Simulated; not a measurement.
# Which axis? Three views of KPb₂

KPb₂, hexagonal, space group P6₃/mmc (No. 194), with a = 6.547 Å and c = 10.575 Å. This is the relaxed structure, by LDA.

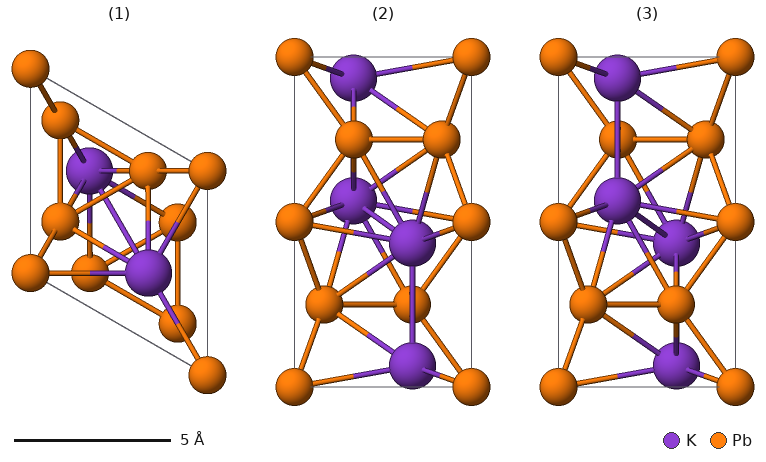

**Which panel looks down c?** Panel (1). Down c the outline of a hexagonal cell is a rhombus with angles of 60° and 120°, 6.55 Å on a side. The other two show rectangles of 5.67 by 10.58 Å, since a and b make an angle of 120° and so one of them is seen foreshortened.

Atoms that lie behind one another merge in such a view: the 22 balls drawn show at 14 places down a, 14 places down b and 12 places down c.

Whether KPb₂ takes this structure at room conditions isn't tested here.

The run (cell relaxation, LDA, KPb2, 12 atoms, k-mesh 7×7×4, cutoff 420 eV) took 2.7 min on 1 thread of Intel Xeon Platinum 8488C (Sapphire Rapids), shared host.
